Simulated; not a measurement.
**Sn3H: geometry relaxation (part 1 of 2)**

- system: Sn3H (slab, 4 atoms in the cell)
- method: DFT PBEsol, scalar-relativistic, plane waves, PAW, no spin polarisation

The structure derives from an entry of the Crystallography Open Database. The input holds or restrains some coordinates. Forces given for the steps count only the free coordinates. It belongs to a series of runs on one base structure; here: H over the place (0/4, 0/4) of the surface cell, its height relaxed. Figures and captions count atoms from 1; the log counts them from 0 in places.

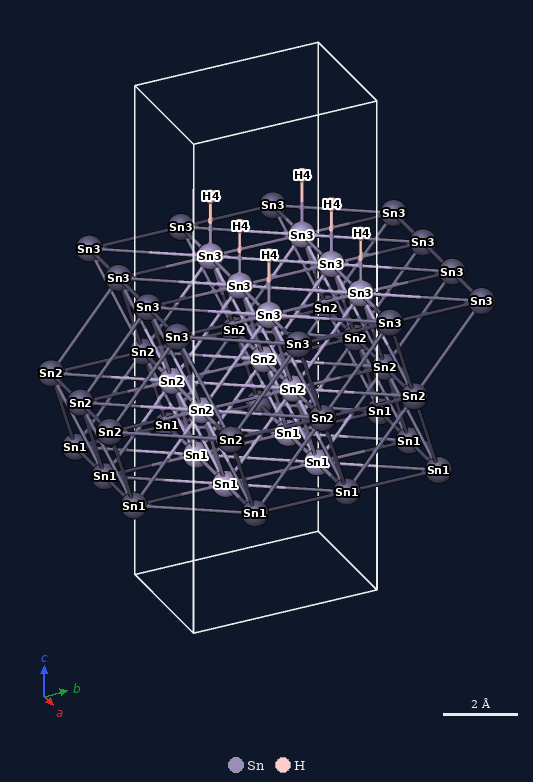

*The structure as given in the input (ball-and-stick view of the 2 × 2 repeat of the cell, with the vacuum cut short, seen slightly off an axis; neighbours outside the cell are drawn fainter; atoms are numbered from 1 in the order of the input). An atom can appear more than once, as a periodic image.*

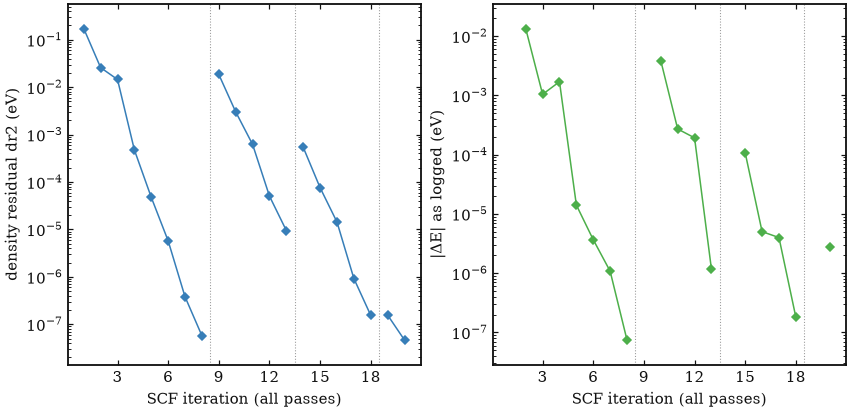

*Convergence of the self-consistent field: density residual dr2 and size of the energy change against the SCF iteration. The dotted lines part the SCF passes of the relaxation: geometry steps, rejected trials and re-solves on a re-selected basis.*

The passes take 8, 5, 5 and 2 iterations.

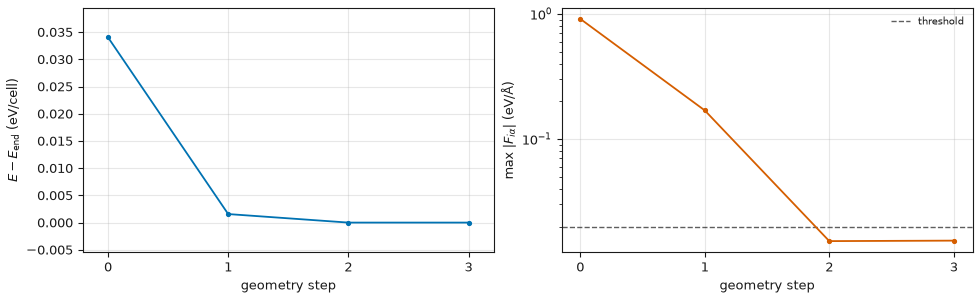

*Progress of the restrained relaxation, step by step (the first geometry is step 0 here and step 1 in the log).*

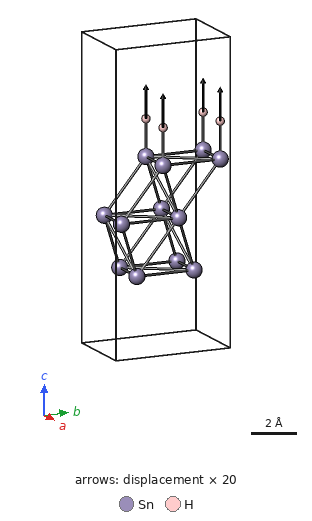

*The starting structure with the displacements as black arrows, magnified 20 times (ball-and-stick view of the 2 × 2 repeat of the cell, with the vacuum cut short, seen slightly off an axis).*

The largest move is that of H4, 0.077 Å. Sn stays in place. The lattice vectors keep their values. Among the contacts that change: Sn3–H4 1.700 → 1.777 Å. The energy falls by 34.0 meV per cell of the calculation in 3 geometry steps. The largest force component goes from 0.91 to 0.015 eV/Å. (Atoms are counted from 1 in the order of the input.)

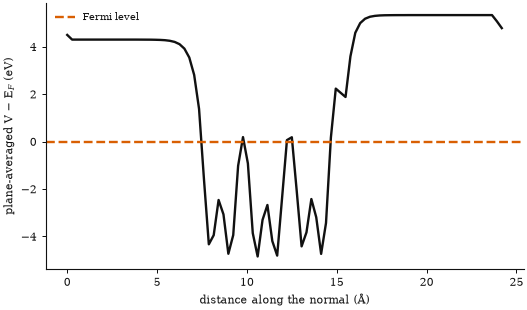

*Plane average of the electrostatic potential energy of an electron across the cell, from the Fermi level.*

The vacuum level lies 5.33 eV above the Fermi level on the upper side and 4.30 eV on the lower.

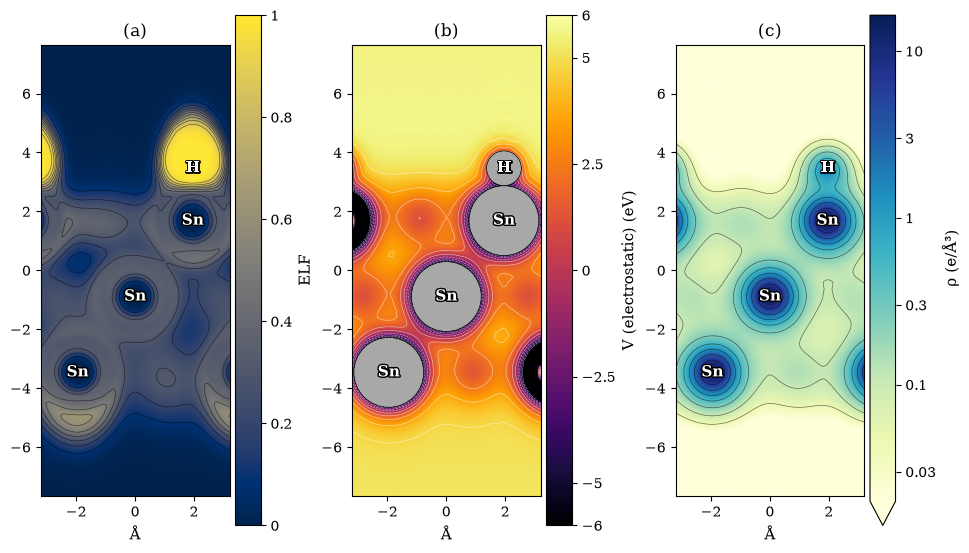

*(a) ELF; (b) electrostatic potential energy of an electron; (c) valence pseudo-density on the (110) plane of the calculation cell, a cut from vacuum to vacuum. Grey discs, where drawn, cover atomic cores.*

Atoms in the plane: Sn and H. Sn–H (1.78 Å): ρ is about 0.93 e/Å³ halfway, with its minimum of 0.67 e/Å³ about 1.1 Å from Sn; the ELF climbs to about 1 towards the hydrogen, as it does in any bond to H. Sn–Sn (3.23 Å): the density is about 0.17 e/Å³ at the midpoint; the ELF is about 0.35 at the midpoint; no localised pair between them. The density dies away to nearly zero in the vacuum. In a PAW calculation such maps are meaningful between the atoms, not at the nuclei.

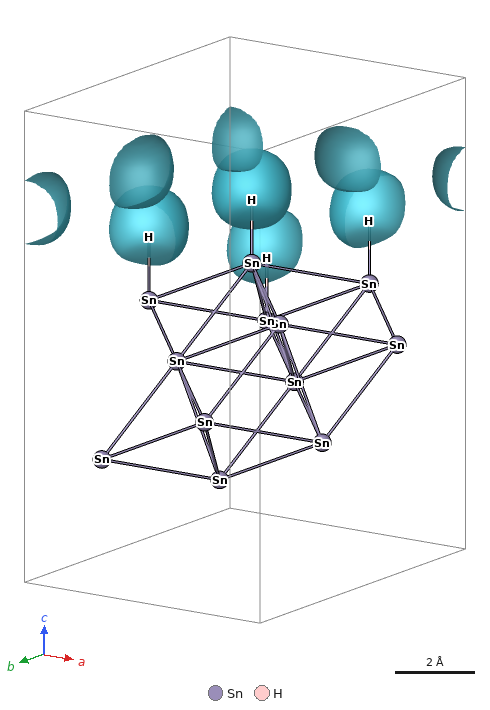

*Isosurface of the electron localisation function at 0.75 (cyan), seen at an oblique angle. Only the valence region is drawn (cores and ρ < 0.01 e/Å³ removed). Sticks mark near contacts.*

Along the contacts the grid gives the following. Sn–H (1.78 Å): the ELF climbs to about 1 towards the hydrogen. Sn–Sn (3.20 Å): the ELF is about 0.35 at the midpoint; no shared electron pair.

The input that produced these results follows, with the program's output.

**Input**
```yaml
crystal:
  lattice:
    - [3.2346532634, 0.0, 0.0]
    - [-1.6173266317, 3.0060423365, 0.0]
    - [0.0, 0.0, 24.4531643486]
  atoms:
    - { symbol: Sn, position: [0.2894711525, 0.578942305, 0.3476032745] }
    - { symbol: Sn, position: [0.6068110618, 0.2136221235, 0.4528641557] }
    - { symbol: Sn, position: [0.923602062, 0.8472041241, 0.5581517663] }
    - { symbol: H, position: [0.923602062, 0.8472041241, 0.6276724212] }
basis:
  ecutwfc: 420
kpoints:
  mp_grid: { grid: [10, 10, 1] }
hamiltonian:
  xc: pbesol
scf:
  occupations: { method: gaussian, width: 0.1 }
output:
  forces: true
  eigenvalues: true
  write_density: true
  write_potential: true
  elf: true
  volumetric_format: npy
relax:
  adjacent_minimum: "off"
  f_tol: 0.02
  max_steps: 25
  constraints: [{ sites: [0, 1, 2] }, { site: 3, fix: xy }]
efield:
  axis: 3
  dipole_correction: true
  ramp_width: 0.04
```

Launched with:
```bash
dft run input.yaml --threads 1 --pin off --max-ram 2560MiB --backend cpu --events-out ev --progress --plain --runs-dir out
```

**The program's output**
```
Engine: dft, x86_64-unknown-linux-gnu
Pseudopotentials: kind: paw
Pseudopotential: Sn, paw, valence charge 14, recommended cutoff 420 eV (normal), Sn.paw
Pseudopotential: H, paw, valence charge 1, recommended cutoff 420 eV (normal), H.paw
Functional definition: PBEsol
  exchange = pbesol_x
  correlation = pbesol_c
Crystal: 4 atoms, lattice volume = 237.770 Å³
Basis set: ecut = 420 eV, 4695 PW (Γ), exchange–correlation on 48×48×360 points (8 copies of the dense FFT grid, shifted against one another)
Bands: 26, of which v1, the nominal top of the filled ones, is band 22 counted from 1 (21 counted from 0)
Symmetry: 2 space group operations
Space group: Cm (ITA 8), of the structure as read, at distance tolerance 6.2e-5 Å
k-points: 31 of 100 (time reversal used)
Non-local potential: Sn, projectors of the file, l = 0: 2, l = 1: 2, l = 2: 2, l = 3: 2
Non-local potential: H, projectors of the file, l = 0: 2, l = 1: 1
PAW form: soft (Blöchl's): semilocal exchange-correlation on the pseudo side does not see the compensation charge
PAW frozen core: Sn, regenerated for the run's functional, and the local potential with it (the file was generated under x = pbe(κ = 0.804, μ = 0.2195149727645171), c = pbe(β = 0.06672455060314922))
PAW one-centre angular grid: Sn, 590 points (default); XC on 64 Gauss nodes
PAW one-centre angular grid: H, 110 points (default); XC on 64 Gauss nodes
Initial density: superposition of atomic densities (neutral atoms: chi_scale 0, normalization atom), corrected by the library's trained network
Initial wavefunctions: pseudopotential atomic-orbital guess
Functional: x = pbesol(κ = 0.804, μ = 0.12345679012345678), c = pbesol(β = 0.046)
SCF iter   1: F=—  HF=-17863.626004 eV  |F-HF|=—  |Δ(HF+E_count)|=         —  Δρ=2.39e-3  dr2=1.72e-1  ethr=1.77e-3  p=-0.035 e·Å  D=-2.69e-2 V/Å  ΔV_dip=0.66 eV  dr2_dipole=4.28e-2  V_vac-E_F(+/−)=4.97/4.31 eV  ⟨swp⟩=9.1  Hψ=4306  notcnv=0
efield: sawtooth ramp at fractional position 0.9676 (placed from the atoms, in the widest stretch of the axis that holds none; the zero of the levels goes with the place), width 0.0400; the density the first Hamiltonian is built on has a dipole p = -0.035 e·Å; the dipole correction subtracts the counter field D = -2.69e-2 V/Å, which shifts the + side's vacuum level by +0.66 eV against the − side's; the planar-averaged density in the ramp window peaks in size at 1.2e-5 e/Å³
preconditioner: auto → LDOS  [insulator: Δε(μ)=0.140 eV  Ē_g=18.690 eV  σ=0.100 eV  W_gap=0.56  n_scr=14 (ndim 8)  ℏωp=15.8 eV  f_vac=0.598  D(μ)=2.67/eV (n_scr^D=10)  ε∞_Penn≈1.7  β→1.0]
SCF iter   2: F=—  HF=-17863.612611 eV  |F-HF|=—  |Δ(HF+E_count)|=   1.34e-2  Δρ=1.48e-3  dr2=2.58e-2  ethr=4.01e-4  p=-0.041 e·Å  D=-3.16e-2 V/Å  ΔV_dip=0.77 eV  dr2_dipole=8.32e-3  V_vac-E_F(+/−)=5.11/4.34 eV  ⟨swp⟩=2.1  Hψ=1191  notcnv=0  defer=16
SCF iter   3: F=—  HF=-17863.611572 eV  |F-HF|=—  |Δ(HF+E_count)|=   1.04e-3  Δρ=1.03e-3  dr2=1.45e-2  ethr=6.00e-5  p=-0.044 e·Å  D=-3.37e-2 V/Å  ΔV_dip=0.82 eV  dr2_dipole=2.85e-3  V_vac-E_F(+/−)=5.13/4.31 eV  ⟨swp⟩=2.1  Hψ=1363  notcnv=0  defer=16
SCF iter   4: F=—  HF=-17863.609875 eV  |F-HF|=—  |Δ(HF+E_count)|=   1.70e-3  Δρ=2.32e-4  dr2=4.73e-4  ethr=3.37e-5  p=-0.045 e·Å  D=-3.44e-2 V/Å  ΔV_dip=0.84 eV  dr2_dipole=8.35e-5  V_vac-E_F(+/−)=5.16/4.32 eV  ⟨swp⟩=3.0  Hψ=1463  notcnv=0  defer=16
SCF iter   5: F=—  HF=-17863.609861 eV  |F-HF|=—  |Δ(HF+E_count)|=   1.41e-5  Δρ=7.86e-5  dr2=4.74e-5  ethr=1.10e-6  p=-0.045 e·Å  D=-3.44e-2 V/Å  ΔV_dip=0.84 eV  dr2_dipole=6.03e-6  V_vac-E_F(+/−)=5.16/4.32 eV  ⟨swp⟩=2.0  Hψ=1329  notcnv=0  defer=15
iter 6 did not close the SCF: its close was put off until two iterations running show no level that it waits for move by more than its bar (scf_convergence_deferred on its scf_iter line)
SCF iter   6: F=-17863.609854 eV  HF=-17863.609857 eV  |F-HF|=3.44e-6  |Δ(HF+E_count)|=   3.67e-6  Δρ=2.89e-5  dr2=5.73e-6  ethr=2.33e-8  p=-0.045 e·Å  D=-3.43e-2 V/Å  ΔV_dip=0.84 eV  dr2_dipole=6.54e-7  V_vac-E_F(+/−)=5.16/4.32 eV  ⟨swp⟩=18.5  Hψ=9411  notcnv=0
iter 7 did not close the SCF: its close was put off until two iterations running show no level that it waits for move by more than its bar (scf_convergence_deferred on its scf_iter line)
SCF iter   7: F=-17863.609858 eV  HF=-17863.609858 eV  |F-HF|=1.93e-7  |Δ(HF+E_count)|=   1.08e-6  Δρ=9.08e-6  dr2=3.79e-7  ethr=1.33e-8  p=-0.045 e·Å  D=-3.43e-2 V/Å  ΔV_dip=0.84 eV  dr2_dipole=4.33e-9  V_vac-E_F(+/−)=5.16/4.32 eV  ⟨swp⟩=11.2  Hψ=7116  notcnv=0
SCF iter   8: F=-17863.609858 eV  HF=-17863.609859 eV  |F-HF|=4.11e-8  |Δ(HF+E_count)|=   7.43e-8  Δρ=4.87e-6  dr2=5.73e-8  ethr=8.81e-10  p=-0.045 e·Å  D=-3.43e-2 V/Å  ΔV_dip=0.84 eV  dr2_dipole=6.59e-9  V_vac-E_F(+/−)=5.16/4.32 eV  ⟨swp⟩=9.6  Hψ=6631  notcnv=0
SCF 1 converged in 8 iterations: F = -17863.609858 eV  dr2 = 5.73e-8
  greatest PAW one-centre occupation: 0.992 electrons in one spin orbital (limit 2), on the Sn atom at site 1 (counted from 0), in its partial waves of l = 2
relax step   1: F+E_penalty+E_count = -17863.60985848 eV  Δ(F+E_penalty+E_count) = +0.000e0 eV  max|allowed force component| = 9.123e-1 eV/Å  Δτ_max = 0.0000 Å  (8 SCF iters, dr2 threshold 1.00e-5 eV, accepted)
Initial density: handed on by an earlier stage of this run
Initial wavefunctions: those handed on with the density
iter 1 solved again at ethr=4.17e-5 eV; its pass at ethr=3.10e-3 eV (dr2=1.79e-2 eV) is discarded
```

Cost: the PBEsol relaxation behind this (4 atoms in its input) needed 87 s on one thread of Intel Xeon Platinum 8175M (Skylake/Cascade Lake), with a peak memory of 0.56 GiB. The host was shared, and the program was a development build.
